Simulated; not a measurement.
# Cr: which moments are parallel?

Chromium (Cr) (space group Im3̄m, No. 229). Collinear spins, PBEsol. Red arrows stand for moments up, blue ones for moments down; the arrows' direction in space is only a way to draw them. Thin lines mark a cell that repeats in the calculation.

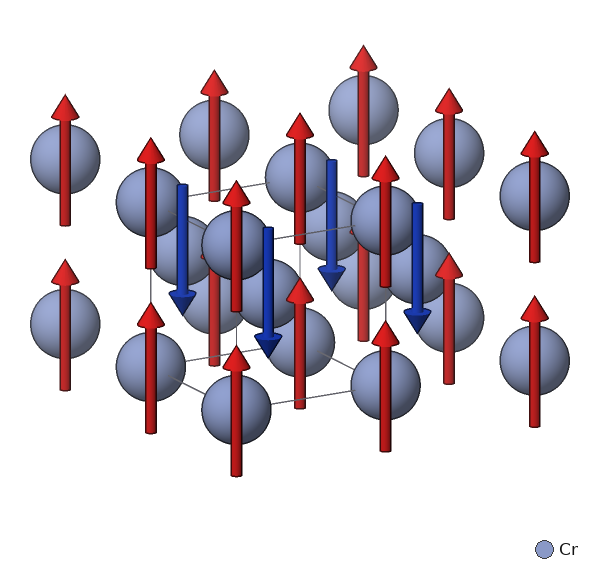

The Cr atoms carry 0.94 μB each, as the program attributes them to the atoms. Counted once each, as many moments point up as down, so the order is antiferromagnetic; the picture shows some atoms more than once. Seen from any one Cr atom, all eight Cr at 2.50 Å are antiparallel; all six Cr at 2.88 Å are parallel; all twelve Cr at 4.08 Å are parallel. One run doesn't tell whether another order has a lower energy.

Run time: 2.5 s on 2 threads of Arm Neoverse V2, shared host (SCF, PBEsol, spin-polarised, Cr, 2 atoms, k-mesh 9×18×18, cutoff 420 eV).
